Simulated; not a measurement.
# Electron bands of BaTe

BaTe (space group Fm3̄m, No. 225); a = 6.820 Å. The plot shows bands calculated with the r²SCAN functional (a plane-wave cutoff of 500 eV and 8 × 8 × 8 k-points). Zero is the top of the valence band.

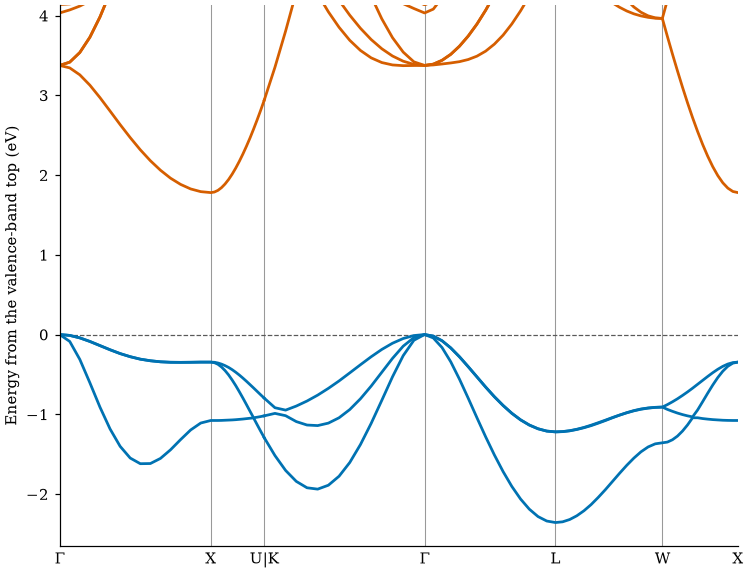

On the lines shown, the highest filled state is at Γ, the lowest empty one at X. The gap between them is 1.78 eV and indirect; the smallest vertical gap is 2.13 eV, at X. The top valence bands (3 of them) reach down to −2.4 eV. The run leaves out spin–orbit coupling, which for Te splits and shifts bands noticeably.

```
point  highest filled (eV)  lowest empty (eV)  difference (eV)
    Γ                 0.00               3.38             3.38
    X                −0.35               1.78             2.13
    U                −0.80               2.94             3.74
    K                −0.80               2.94             3.74
    L                −1.22               4.69             5.92
    W                −0.91               3.96             4.87
```

Some of these levels lie outside the frame of the plot.

Measured cost: 11 s on 2 threads of Arm Neoverse V2, shared host (SCF, bands and DOS, r2SCAN, BaTe, 2 atoms, k-mesh 8×8×8, cutoff 500 eV, dense mesh 12×12×12).
